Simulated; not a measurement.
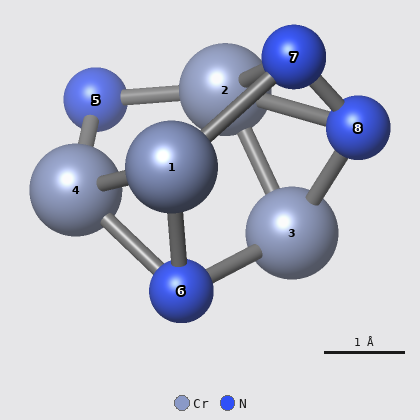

Figure 1. The structure as given in the input (ball-and-stick view, seen at a tilt; atoms are numbered from 1 in the order of the input). Sticks mark near contacts. Bond lengths as drawn: Cr–Cr 2.00 to 2.02 Å, Cr–N 1.69 to 2.13 Å and N–N 1.28 Å.

# Run report: Cr4N4 (charge +1), single-point calculation

The run: single-point calculation of Cr4N4, charge +1, multiplicity 2. Method and program: UKS r2SCAN-D4/def2-TZVP.

The geometry comes from this level: PBE-D4/def2-SVP.

**Output**
```
Functional definition: r2SCAN
  name "r2SCAN"
  cite "Furness, Kaplan, Ning, Perdew & Sun, J. Phys. Chem. Lett. 11, 8208 (2020) doi:10.1021/acs.jpclett.0c02405"
  cite "Furness, Kaplan, Ning, Perdew & Sun, J. Phys. Chem. Lett. 11, 9248 (2020) doi:10.1021/acs.jpclett.0c03077"
  parent r2scan
  parameter k0 = 0.174
  parameter k1 = 0.065
  parameter a1 = 4.9479
  exchange = r2scan_x(k0 = k0, k1 = k1, a1 = a1)
  correlation = r2scan_c
these checks for a lower state are left out or cut short: starts
2336 factors; their error is unknown
mean field evaluation 1: about -119635.0126 eV, gradient 7.5e0 eV
mean field evaluation 2: about -119635.5456 eV, gradient 1.2e0 eV
mean field evaluation 4: about -119635.6742 eV, gradient 1.7e-1 eV
mean field evaluation 8: about -119635.6408 eV, gradient 1.9e-3 eV
mean field evaluation 16: about -119635.6408 eV, gradient 3.2e-5 eV
mean field -119635.64081622 eV, -4396.5287080463 hartree, gradient 3.5e-6 eV, S^2 3.718165; 0 other end points of the search recorded, 0 dependent functions left out
reference -119635.64084756 eV, -4396.5287091978 hartree; 62, 61 occupied and 242, 243 virtual orbitals, 2336 factors
Total energy: -119635.75693563 eV, -4396.5329753557 hartree
Checks for a lower state left out: starts
```

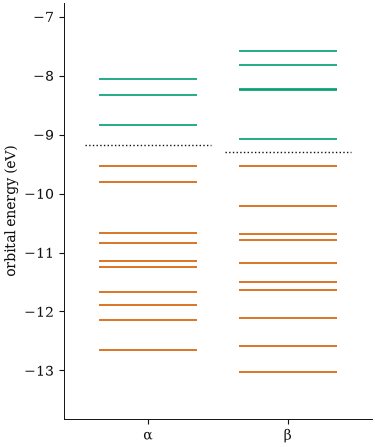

Figure 2. Orbital energies near the frontier for α and β spins; the dotted line parts filled from empty levels, and levels within 0.02 eV of each other stand side by side. α: highest filled −9.54 eV, lowest empty −8.83 eV, 0.71 eV apart; β: highest filled −9.53 eV, lowest empty −9.08 eV, 0.45 eV apart.

This output came from the following input.

**Input file**
```yaml
crystal:
  periodic: [false, false, false]
  atoms:
    - {symbol: Cr, position_ang: [0.102292, 1.043342, 0.901605]}
    - {symbol: Cr, position_ang: [-0.328799, -0.152688, -1.096519]}
    - {symbol: Cr, position_ang: [0.881072, -1.164205, 0.135780]}
    - {symbol: Cr, position_ang: [-1.568451, -0.095152, 0.837597]}
    - {symbol: N, position_ang: [-2.067949, -0.452937, -0.733709]}
    - {symbol: N, position_ang: [0.174829, -0.525479, 1.692849]}
    - {symbol: N, position_ang: [1.049681, 1.197210, -0.958163]}
    - {symbol: N, position_ang: [1.757336, 0.149908, -0.779440]}
basis:
  gaussian: {orbitals: def2-TZVP, initial_orbitals: start.molden}
total_charge: 1
magnetization: {spin_polarized: true, initial_magnetization: 1}
hamiltonian: {xc: r2scan, dispersion: d4}
scf: {omitted_lower_state_checks: [starts]}
output: {orbitals: {seedname: orbitals}}
```

Run as:
```bash
dft run in.yaml --threads 4 --pin off --events-out ev --progress --plain --max-ram 6963MiB
```

**Key numbers**

| quantity | value |
| --- | --- |
| outcome | converged |
| total energy | −119635.7569 eV |
| mean-field energy | −119635.6408 eV |
| dispersion energy | −0.1161 eV |
| ⟨S²⟩ | 3.718 |
| SCF solution under orbital rotations | stable |
| HOMO (either spin) | −9.53 eV |
| LUMO (either spin) | −9.08 eV |
| hardware | 4 threads of Arm Neoverse V1, 23 GiB of memory available, shared host |
| wall time | 75 s (CPU time 4.9 min) |
| peak memory | 1 GiB |

**Notes**

⟨S²⟩ is 3.72 against 0.75 for a pure state: the solution is spin-contaminated.
